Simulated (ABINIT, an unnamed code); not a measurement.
# Quasiparticle gap of CsI (Pm-3m) in ABINIT, part 2 of 2

Aim: the G0W0 gap of CsI (Pm-3m) on LDA, step by step.

ABINIT 10.8.3.22 (patched build); LDA and many-body steps on it, plane waves. Known limits of the many-body steps: not at the basis limit; no spin-orbit coupling; coarse k mesh.

So far. Step 2 (Ground state): The gap is indirect, with the least direct gap 0.09 eV higher. Step 3 (Bands along the symmetry lines): The gap is 3.524 eV, as in the run before at this level.

### Step 4. Empty states on the mesh, 2×2×2 mesh, 58 bands

Level of this step: DFT, LDA, plane waves, norm-conserving pseudopotentials (ABINIT).

The sums over transitions need many empty states on a uniform mesh; this step solves for them.

Contents of run.abi:

```
acell 3*1.0 Angstrom
rprim 
  4.566700000000 0.000000000000 0.000000000000
  0.000000000000 4.566700000000 0.000000000000
  0.000000000000 0.000000000000 4.566700000000
ntypat 2
znucl 55 53
natom 2
typat 1 2
xred 
  0.000000000000 0.000000000000 0.000000000000
  0.500000000000 0.500000000000 0.500000000000
pp_dirpath "pseudos"
pseudos "Cs.upf, I.upf"
ecut 31
ngkpt 2 2 2
nshiftk 1
shiftk 0 0 0
kptopt 1
chksymbreak 0
iscf -2
irdden 1
istwfk *1
nband 58
nbdbuf 4
tolwfr 1e-09
nstep 60
prtvol 0
indata_prefix "in"
outdata_prefix "out"
tmpdata_prefix "tmp"
```

Started as:

```
abinit run.abi > log
```

Numbers of over 12 decimals in the logs are rounded to 6 here.

What it wrote:

```text
.Version 10.8.3.22 of ABINIT. v10.8.2 released Aug 2026.

 Symmetries : space group Pm -3 m (#221); Bravais cP (primitive cubic)
[... echo of the input left out ...]
== DATASET  1 ==================================================================
-   mpi_nproc: 1, omp_nthreads: -1 (-1 if OMP is not activated)

--- !DatasetInfo
iteration_state: {dtset: 1, }
dimensions: {natom: 2, nkpt: 4, mband: 58, nsppol: 1, nspinor: 1, nspden: 1, mpw: 5400, }
cutoff_energies: {ecut:  31.0, pawecutdg:  -1.0, }
electrons: {nelect:   1.60000000E+01, charge:   0.00000000E+00, occopt:   1.00000000E+00, tsmear:   1.00000000E-02, }

 Real(R)+Recip(G) space primitive vectors, cartesian coordinates (Bohr,Bohr^-1):
 R(1)=  8.6298123  0.0000000  0.0000000  G(1)=  0.1158774  0.0000000  0.0000000
 R(2)=  0.0000000  8.6298123  0.0000000  G(2)=  0.0000000  0.1158774  0.0000000
 R(3)=  0.0000000  0.0000000  8.6298123  G(3)=  0.0000000  0.0000000  0.1158774
 Unit cell volume ucvol=  6.4269371E+02 bohr^3
 Angles (23,13,12)=  9.00000000E+01  9.00000000E+01  9.00000000E+01 degrees

 getcut: wavevector=  0.0000  0.0000  0.0000  ngfft=  45  45  45
         ecut(hartree)=     31.000   => boxcut(ratio)=   2.03425

--- Pseudopotential description ------------------------------------------------
- Cs Generated using ONCVPSP code by D. R. Hamann
- 55.00000   9.00000  201201                  znucl, zion, pspdat
12 -1012 3 -1 2328                            pspcod,pspxc,lmax,lloc,mmax
     nproj     2     2     2     2
  pspatm : epsatm=   21.68725381
         --- l  ekb(1:nproj) -->
             0    6.247599    0.778427
             1    6.343167    0.797067
             2    3.778962    0.917083
[...]
pspatm: atomic psp has been read  and splines computed

- I Generated using ONCVPSP code by D. R. Hamann
- 53.00000   7.00000  180309                  znucl, zion, pspdat
12 -1012 2 -1 1182                            pspcod,pspxc,lmax,lloc,mmax
     nproj     2     2     2     0
  pspatm : epsatm=   17.18700033
         --- l  ekb(1:nproj) -->
[...]
pspatm: atomic psp has been read  and splines computed

--------------------------------------------------------------------------------

================================================================================
 prteigrs : about to open file out_EIG
 Non-SCF case, kpt    1 (  0.00000  0.00000  0.00000), residuals and eigenvalues=
  2.19E-10  7.79E-10  2.50E-10  3.10E-10  6.07E-10  1.98E-10  3.95E-10  6.03E-10
  7.95E-10  2.53E-10  7.54E-10  1.65E-10  4.76E-10  7.97E-10  3.44E-10  9.13E-10
  1.64E-10  2.89E-10  4.47E-10  2.58E-10  2.65E-10  5.37E-10  5.47E-10  1.41E-10
[...]
2.57E-08  1.41E-08
 -7.0512E-01 -3.5072E-01 -2.1357E-01 -2.1357E-01 -2.1357E-01  4.1655E-02
  4.1655E-02  4.1655E-02  1.7439E-01  1.9144E-01  1.9144E-01  3.2851E-01
  3.2851E-01  3.2851E-01  4.1929E-01  4.1929E-01  4.5970E-01  4.5970E-01
[...]
9.9023E-01  9.9023E-01  9.9023E-01  1.0627E+00  1.0627E+00  1.0627E+00
  1.1507E+00  1.1507E+00  1.1507E+00  1.1949E+00  1.2027E+00  1.2027E+00
  1.2027E+00  1.2105E+00  1.2105E+00  1.2105E+00
 prteigrs : prtvol=0 or 1, do not print more k-points.

--- !ResultsGS
iteration_state: {dtset: 1, }
comment   : Summary of ground state results
lattice_vectors:
- [  8.6298123,   0.0000000,   0.0000000, ]
- [  0.0000000,   8.6298123,   0.0000000, ]
- [  0.0000000,   0.0000000,   8.6298123, ]
lattice_lengths: [   8.62981,    8.62981,    8.62981, ]
lattice_angles: [ 90.000,  90.000,  90.000, ] # degrees, (23, 13, 12)
lattice_volume:   6.4269371E+02
convergence: {deltae:  0.000E+00, res2:  0.000E+00, residm:  9.991E-10, diffor:  0.000E+00, }
etotal    :  -3.65679244E+01
entropy   :   0.00000000E+00
fermie    :   4.48929703E-02
cartesian_stress_tensor: null
pressure_GPa: null
xred      :
- [  0.0000E+00,   0.0000E+00,   0.0000E+00, Cs]
- [  5.0000E-01,   5.0000E-01,   5.0000E-01,  I]
cartesian_forces: null
force_length_stats: {min: null, max: null, mean: null, }

 Integrated electronic density in atomic spheres:
 ------------------------------------------------
 Atom  Sphere_radius  Integrated_density
[...]
================================================================================

 ----iterations are completed or convergence reached----

 Mean square residual over all n,k,spin=   53.397E-11; max=  99.914E-11
 reduced coordinates (array xred) for    2 atoms
       0.000000000000      0.000000000000      0.000000000000
       0.500000000000      0.500000000000      0.500000000000

 cartesian coordinates (angstrom) at end:
    1      0.000000     0.000000     0.000000
    2      2.283350     2.283350     2.283350
 length scales=  1.889726125908  1.889726125908  1.889726125908 bohr
              =  1.000000000000  1.000000000000  1.000000000000 angstroms
 prteigrs : about to open file out_EIG
 Eigenvalues (hartree) for nkpt=   4  k points:
 kpt#   1, nband= 58, wtk=  0.12500, kpt=  0.0000  0.0000  0.0000 (reduced coord)
[...]
0.95846    0.96411    0.99023    0.99023    0.99023    1.06269    1.06269    1.06269
   1.15075    1.15075    1.15075    1.19488    1.20270    1.20270    1.20270    1.21049
   1.21049    1.21049
 prteigrs : prtvol=0 or 1, do not print more k-points.

== END DATASET(S) ==============================================================
================================================================================

 -outvars: echo values of variables after computation  --------
            nband          58
             nkpt           4
          spgroup         221
 [... the other variables as echoed above ...]

 Calculation completed.
```

This step gave:

```
gap                                                           : 3.524 eV
k of the valence top                                          : 0.5, 0.5, 0
k of the conduction bottom                                    : 0, 0, 0
least direct gap                                              : 3.612 eV
k points computed                                             : 4
lowest point of the top converged band, above the valence top : 29.50 eV
```

On this mesh the gap is 3.524 eV.

### Step 5. Screening, 2×2×2 mesh, 54 bands, screening to 98 eV

The RPA dielectric matrix is built and inverted for each q.

This step: RPA screening on LDA, plane waves, norm-conserving pseudopotentials.

Changes to run.abi since step 4:

```diff
@@ -20,10 +20,11 @@
 chksymbreak 0
-iscf -2
-irdden 1
 istwfk *1
-nband 58
-nbdbuf 4
-tolwfr 1e-09
-nstep 60
-prtvol 0
+occopt 1
+irdwfk 1
+optdriver 3
+nband 54
+ecuteps 3.6
+inclvkb 2
+awtr 1
+symchi 1
 indata_prefix "in"
```

Started as:

```
abinit run.abi > log
```

What it wrote:

```text
.Version 10.8.3.22 of ABINIT. v10.8.2 released Aug 2026.

 Symmetries : space group Pm -3 m (#221); Bravais cP (primitive cubic)
[... echo of the input left out ...]
== DATASET  1 ==================================================================
-   mpi_nproc: 1, omp_nthreads: -1 (-1 if OMP is not activated)

--- !DatasetInfo
iteration_state: {dtset: 1, }
dimensions: {natom: 2, nkpt: 4, mband: 54, nsppol: 1, nspinor: 1, nspden: 1, mpw: 5400, }
cutoff_energies: {ecut:  31.0, pawecutdg:  -1.0, }
electrons: {nelect:   1.60000000E+01, charge:   0.00000000E+00, occopt:   1.00000000E+00, tsmear:   1.00000000E-02, }

 SCREENING: Calculation of the susceptibility and dielectric matrices

 Based on a program developped by R.W. Godby, V. Olevano, G. Onida, and L. Reining.
 Incorporated in ABINIT by V. Olevano, G.-M. Rignanese, and M. Torrent.
.Using double precision arithmetic ; gwpc =  8

[... cell and pseudopotentials left out ...]
--------------------------------------------------------------------------------

 ==== K-mesh for the wavefunctions ====
 Number of points in the irreducible wedge :     4
[... list of points left out ...]
 Together with 48 symmetry operations and time-reversal symmetry
 yields     8 points in the full Brillouin Zone.

 ==== Q-mesh for the screening function ====
 Number of points in the irreducible wedge :     4
[... list of points left out ...]
 Together with 48 symmetry operations and time-reversal symmetry
 yields     8 points in the full Brillouin Zone.

 setmesh: FFT mesh size selected  =    30x   30x   30
          total number of points  =        27000

 vcoul_init : cutoff-mode = AUXILIARY_FUNCTION
 q-points for optical limit:   1
     1)      0.000010    0.000020    0.000030

- screening: taking advantage of time-reversal symmetry
- Maximum band index for partially occupied states nbvw = 8
- Remaining bands to be divided among processors   nbcw = 46
- Number of bands treated by each node ~46

 Number of electrons calculated from density =   16.0000; Expected =   16.0000
 average of density, n =  0.024895
 r_s =    2.1245
 omega_plasma =   15.2200 [eV]

 calculating chi0 at frequencies [eV] :
  1    0.000000E+00    0.000000E+00
  2    0.000000E+00    1.521996E+01

--------------------------------------------------------------------------------
  q-point number  1        q = ( 0.000000, 0.000000, 0.000000) [r.l.u.]
--------------------------------------------------------------------------------
[... chi0 elements left out ...]
 For q-point:  0.000010 0.000020 0.000030
  dielectric constant =   4.1950
  dielectric constant without local fields =   5.0125

  Average fulfillment of the sum rule on Im[epsilon] for q-point    1 :     68.85  [%]
[... wings left out ...]
  q-point number  2        q = ( 0.500000, 0.000000, 0.000000) [r.l.u.]
--------------------------------------------------------------------------------
[... chi0 elements left out ...]
  Average fulfillment of the sum rule on Im[epsilon] for q-point    2 :     83.67  [%]

 [... 2 further q-points ...]
```

Numbers from this step:

* ε∞ with local fields, on this mesh, along the program's q direction: 4.195
* the same without local fields: 5.013
* plasma frequency: 15.22 eV
* plane waves in the screening matrix: 203

Local fields lower ε∞ by 16 %. On a Γ-centred mesh this coarse the value itself is usually too large, while a short band sum pulls it down.

### Step 6. Self-energy, 2×2×2 mesh, 54 bands, screening to 98 eV

The self-energy is evaluated for the states that the input lists, and the levels follow from it, in one-shot runs by the linearised quasiparticle equation.

This step: G0W0 on LDA, plane waves, norm-conserving pseudopotentials.

Changes to run.abi since step 5:

```diff
@@ -23,8 +23,17 @@
 irdwfk 1
-optdriver 3
+optdriver 4
 nband 54
+gwcalctyp 0
+ecutsigx 31
+symsigma 1
+nkptgw 2
+kptgw 
+  0.5000000000 0.5000000000 0.0000000000
+  0.0000000000 0.0000000000 0.0000000000
+bdgw 
+  6 10
+  6 11
 ecuteps 3.6
-inclvkb 2
-awtr 1
-symchi 1
+irdscr 1
+ppmodel 1
 indata_prefix "in"
```

Started as:

```
abinit run.abi > log
```

What it wrote:

```text
.Version 10.8.3.22 of ABINIT. v10.8.2 released Aug 2026.

 Symmetries : space group Pm -3 m (#221); Bravais cP (primitive cubic)
[... echo of the input left out ...]
== DATASET  1 ==================================================================
-   mpi_nproc: 1, omp_nthreads: -1 (-1 if OMP is not activated)

--- !DatasetInfo
iteration_state: {dtset: 1, }
dimensions: {natom: 2, nkpt: 4, mband: 54, nsppol: 1, nspinor: 1, nspden: 1, mpw: 5400, }
cutoff_energies: {ecut:  31.0, pawecutdg:  -1.0, }
electrons: {nelect:   1.60000000E+01, charge:   0.00000000E+00, occopt:   1.00000000E+00, tsmear:   1.00000000E-02, }

 SIGMA: Calculation of the GW corrections

 Based on a program developped by R.W. Godby, V. Olevano, G. Onida, and L. Reining.
 Incorporated in ABINIT by V. Olevano, G.-M. Rignanese, and M. Torrent.
.Using double precision arithmetic ; gwpc =  8

[... cell and pseudopotentials left out ...]
--------------------------------------------------------------------------------

 ==== K-mesh for the wavefunctions ====
 Number of points in the irreducible wedge :     4
[... list of points left out ...]
 Together with 48 symmetry operations and time-reversal symmetry
 yields     8 points in the full Brillouin Zone.

 ==== Q-mesh for screening function ====
 Number of points in the irreducible wedge :     4
[... list of points left out ...]
 Together with 48 symmetry operations and time-reversal symmetry
 yields     8 points in the full Brillouin Zone.

 vcoul_init : cutoff-mode = AUXILIARY_FUNCTION
 q-points for optical limit:   1
     1)      0.000010    0.000020    0.000030
 setmesh: FFT mesh size selected  =    45x   45x   45
          total number of points  =        91125

 Number of electrons calculated from density =   16.0000; Expected =   16.0000
 average of density, n =  0.024895
 r_s =    2.1245
 omega_plasma =   15.2200 [eV]

 === KS Band Gaps ===
  >>>> For spin  1
   Minimum direct gap =   3.6119 [eV], located at k-point      :   0.0000  0.0000  0.0000
   Fundamental gap    =   3.5238 [eV], Top of valence bands at :   0.5000  0.5000  0.0000
                                       Bottom of conduction at :   0.0000  0.0000  0.0000
 SIGMA fundamental parameters:
 PLASMON POLE MODEL  1
 number of plane-waves for SigmaX                 5257
 number of plane-waves for SigmaC and W            203
 number of plane-waves for wavefunctions          5257
 number of bands                                    54
 number of independent spin polarizations            1
 number of spinorial components                      1
 number of k-points in IBZ                           4
 number of q-points in IBZ                           4
 number of symmetry operations                      48
 number of k-points in BZ                            8
 number of q-points in BZ                            8
 number of frequencies for dSigma/dE                 9
 frequency step for dSigma/dE [eV]                0.25
 number of omega for Sigma on real axis              0
 max omega for Sigma on real axis  [eV]           0.00
 zcut for avoiding poles [eV]                     0.10

 EPSILON^-1 parameters (SCR file):
 dimension of the eps^-1 matrix on file            203
 dimension of the eps^-1 matrix used               203
 number of plane-waves for wavefunctions          5257
 number of bands                                    54
 number of q-points in IBZ                           4
 number of frequencies                               2
 number of real frequencies                          1
 number of imag frequencies                          1

 matrix elements of self-energy operator (all in [eV])

 Perturbative Calculation

--- !SelfEnergy_ee
iteration_state: {dtset: 1, }
kpoint     : [   0.500,    0.500,    0.000, ]
spin       : 1
KS_gap     :    4.002
QP_gap     :    5.725
Delta_QP_KS:    1.723
data: !SigmaeeData |
     Band     E0 <VxcDFT>   SigX SigC(E0)      Z dSigC/dE  Sig(E)    E-E0       E
        6   0.350 -10.663 -13.698   2.117   0.801  -0.248 -11.398  -0.735  -0.385
        7   0.350 -10.663 -13.698   2.117   0.801  -0.248 -11.398  -0.735  -0.385
        8   1.222 -11.107 -14.121   2.201   0.804  -0.245 -11.760  -0.653   0.569
        9   5.224  -7.252  -2.994  -2.975   0.834  -0.199  -6.182   1.070   6.293
       10   5.954  -7.778  -3.378  -2.967   0.834  -0.199  -6.583   1.195   7.150

--- !SelfEnergy_ee
iteration_state: {dtset: 1, }
kpoint     : [   0.000,    0.000,    0.000, ]
spin       : 1
KS_gap     :    3.612
QP_gap     :    5.405
Delta_QP_KS:    1.794
data: !SigmaeeData |
     Band     E0 <VxcDFT>   SigX SigC(E0)      Z dSigC/dE  Sig(E)    E-E0       E
        6   1.133 -11.097 -14.092   2.175   0.804  -0.244 -11.756  -0.659   0.475
        7   1.133 -11.097 -14.092   2.175   0.804  -0.244 -11.756  -0.659   0.475
        8   1.133 -11.097 -14.092   2.175   0.804  -0.244 -11.756  -0.659   0.475
        9   4.745  -7.332  -2.931  -3.046   0.838  -0.194  -6.197   1.135   5.880
       10   5.209  -7.250  -3.012  -2.959   0.833  -0.200  -6.185   1.065   6.274
       11   5.209  -7.250  -3.012  -2.959   0.833  -0.200  -6.185   1.065   6.274

== END DATASET(S) ==============================================================
================================================================================

 -outvars: echo values of variables after computation  --------
           etotal      0.0000000000E+00
            nband          54
             nkpt           4
          spgroup         221
 [... the other variables as echoed above ...]

 Calculation completed.
```

This step gave:

```
G0W0 gap on the points computed              : 5.311 eV
starting gap on the mesh                     : 3.524 eV
k of the valence top                         : 0.5, 0.5, 0
k of the conduction bottom                   : 0, 0, 0
Z at the valence top                         : 0.804
Z at the conduction bottom                   : 0.838
least direct G0W0 gap on the computed points : 5.405 eV
```

The gap on the mesh goes from 3.52 eV to 5.31 eV, a correction of +1.79 eV.

Limits: finite bands, cutoff and mesh; no spin-orbit coupling; coarse k mesh. v1 is the top filled band, c1 the lowest empty one. The levels before and after the correction (eV, zero at the valence-band top of each column):

```csv
,conduction bottom,valence top
Kohn-Sham,3.52,0.00
G0W0,5.31,0.00
```

```csv
,level,energy (eV)
Kohn-Sham,(0.5 0.5 0) v3-v2,-0.872
Kohn-Sham,(0.5 0.5 0) v1,0.000
Kohn-Sham,(0.5 0.5 0) c1,4.002
Kohn-Sham,(0.5 0.5 0) c2,4.733
Kohn-Sham,Γ v3-v1,-0.088
Kohn-Sham,Γ c1,3.524
Kohn-Sham,Γ c2-c3,3.988
G0W0,(0.5 0.5 0) v3-v2,-0.954
G0W0,(0.5 0.5 0) v1,0.000
G0W0,(0.5 0.5 0) c1,5.724
G0W0,(0.5 0.5 0) c2,6.581
G0W0,Γ v3-v1,-0.094
G0W0,Γ c1,5.311
G0W0,Γ c2-c3,5.705
```

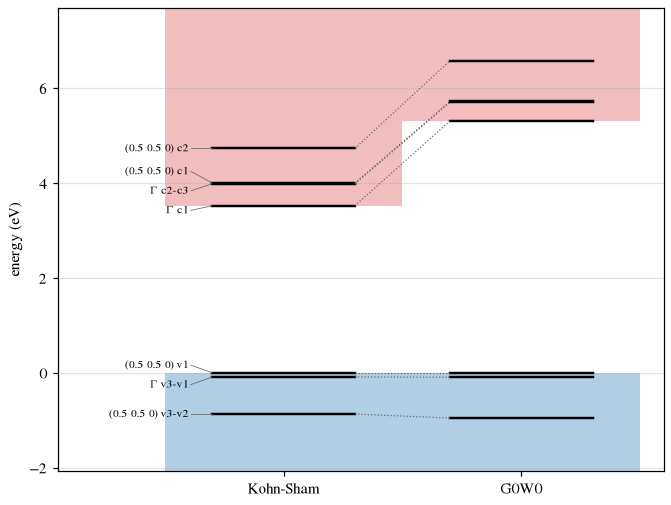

Levels before and after the correction. Shaded: valence and conduction bands.

### Step 8. Results

| Quantity | Value |
| --- | --- |
| LDA gap | 3.52 eV, indirect |
| G0W0 gap on the mesh | 5.31 eV |
| GW settings | 2×2×2 mesh, 54 bands, screening to 98 eV, Godby-Needs plasmon pole |
| known limits | not at the basis limit; no spin-orbit coupling; coarse k mesh |

What this shows: G0W0 moves the gap on the mesh from 3.52 eV to 5.31 eV (+1.79 eV), with Z of 0.80 and 0.84 at the edges. Local fields lower the RPA ε∞ on this mesh from 5.01 to 4.20; a Γ-centred mesh this coarse tends to raise both, most where the direct gap is narrow, while a short band sum lowers them. Only 2 of the mesh's irreducible points were corrected, so a valley elsewhere could overtake. The dearest step here is «bands along the symmetry lines». Bands and cutoff are finite, so the gap is not at the basis limit. The miss can reach some tenths of an eV and take either sign; the mesh is an error of its own. In the G0W0 run levels were corrected at 2 k points alone, so a gap called «on the mesh» is the least over those, and an edge elsewhere would be missed. The 2×2×2 mesh is coarse for this cell, which bears on the long-range parts of exchange and screening. The many-body steps are scalar-relativistic: spin-orbit coupling is not in them.

[Paths, hosts, dates, memory and timing lines, banners, echoed tables and standing remarks are left out of the program output.]

[Logs are printed without paths, hosts, clocks, repeated set-up lines and the standing remarks that a program may print on its own settings, such as how far it seeks lower states.]

[Runs of the session that timed out or met a known fault of the program may be left out.]

[Hosts, paths, dates, database ids (printed as entryN), source tags and the programs' standing remarks are cut or masked in the printed files.]

[G0W0 gaps are taken among the corrected bands and points alone; a level outside them can change the order at an edge.]

[Where the unnamed code stands beside ABINIT at settings called matched, ABINIT's density can come from a denser mesh and the files from another edition; pairs whose starting gaps differed by over 0.03 eV were left out, so agreement reads better than it is.]
